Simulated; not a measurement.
**CClF$_{2}$NSn (charge −3): single-point calculation**

System: CClF$_{2}$NSn, charge −3, multiplicity 2.
Method: UKS LC-wPBE/def2-mTZVPP.

Some settings of this run were made unusual or wrong on purpose. The geometry comes from this level: PBE0-D4/def2-TZVP.

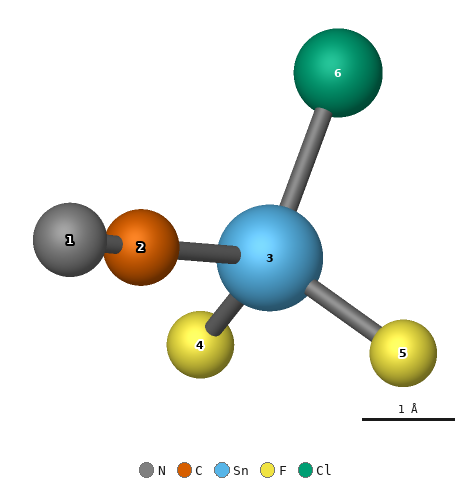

Fig. 1: The input geometry (ball-and-stick view, seen at an oblique angle; atoms are numbered from 1 in the order of the input). Sticks mark near contacts.

Input file
```yaml
crystal:
  periodic: [false, false, false]
  atoms:
    - {symbol: N, position_ang: [1.602131, -1.781295, 1.254452]}
    - {symbol: C, position_ang: [0.923243, -1.038476, 0.696047]}
    - {symbol: Sn, position_ang: [-0.301902, 0.322337, -0.280698]}
    - {symbol: F, position_ang: [-1.713617, -0.617065, -1.102252]}
    - {symbol: F, position_ang: [0.675999, 1.115646, -1.682385]}
    - {symbol: Cl, position_ang: [-1.143754, 1.934752, 1.068636]}
basis:
  gaussian: {orbitals: def2-mTZVPP}
total_charge: -3
magnetization: {spin_polarized: true, initial_magnetization: 1}
hamiltonian: {xc: {name: LC-wPBE}}
```

Command:
```bash
dft run in.yaml --threads 4 --pin off --events-out ev --progress --plain --max-ram 10444MiB
```

The program's output
```
Functional definition: LC-wPBE
  name "LC-wPBE"
  cite "Vydrov & Scuseria, J. Chem. Phys. 125, 234109 (2006) doi:10.1063/1.2409292"
  cite "Heyd & Scuseria, J. Chem. Phys. 120, 7274 (2004) doi:10.1063/1.1668634"
  cite "Ernzerhof & Perdew, J. Chem. Phys. 109, 3313 (1998) doi:10.1063/1.476928"
  cite "Perdew, Burke & Ernzerhof, Phys. Rev. Lett. 77, 3865 (1996) doi:10.1103/PhysRevLett.77.3865"
  parent pbe
  parameter omega = 0.4/bohr
  exchange = pbe_x_sr(omega) + exact_x_lr(omega)
  correlation = pbe_c
1281 factors; their error is unknown
447 factors; integrals over basis functions are off by at most 3.0e-5 eV
mean field evaluation 1: about -26282.7953 eV, gradient 5.7e1 eV
mean field evaluation 2: about -26243.6320 eV, gradient 1.1e2 eV
mean field evaluation 4: about -26296.4138 eV, gradient 1.2e1 eV
mean field evaluation 8: about -26297.3764 eV, gradient 1.6e0 eV
mean field evaluation 16: about -26298.6830 eV, gradient 5.9e-1 eV
mean field evaluation 32: about -26298.6072 eV, gradient 4.0e-1 eV
mean field evaluation 64: about -26298.5437 eV, gradient 3.8e-1 eV
mean field -26298.67880837 eV, -966.4586203229 hartree, gradient 1.5e-5 eV, S^2 1.262319; 8 other end points of the search recorded, 0 dependent functions left out
reference -26298.67880838 eV, -966.4586203231 hartree; 37, 36 occupied and 117, 118 virtual orbitals, 1281 factors
Total energy: -26298.67880838 eV, -966.4586203231 hartree
```

Outcome

- outcome: converged
- total energy: −26298.6788 eV
- ⟨S²⟩: 1.262
- SCF solution under orbital rotations: stable
- hardware: 4 threads of Intel Xeon @ 2.80GHz, 23 GiB of memory available, shared host
- wall time: 17 s (CPU time 61 s)
- peak memory: 0.63 GiB

What went wrong

A setting was made wrong on purpose: charge. The program still converged, but the numbers can't be taken as results for the intended system. ⟨S²⟩ is 1.26 against 0.75 for a pure state: the solution is spin-contaminated.
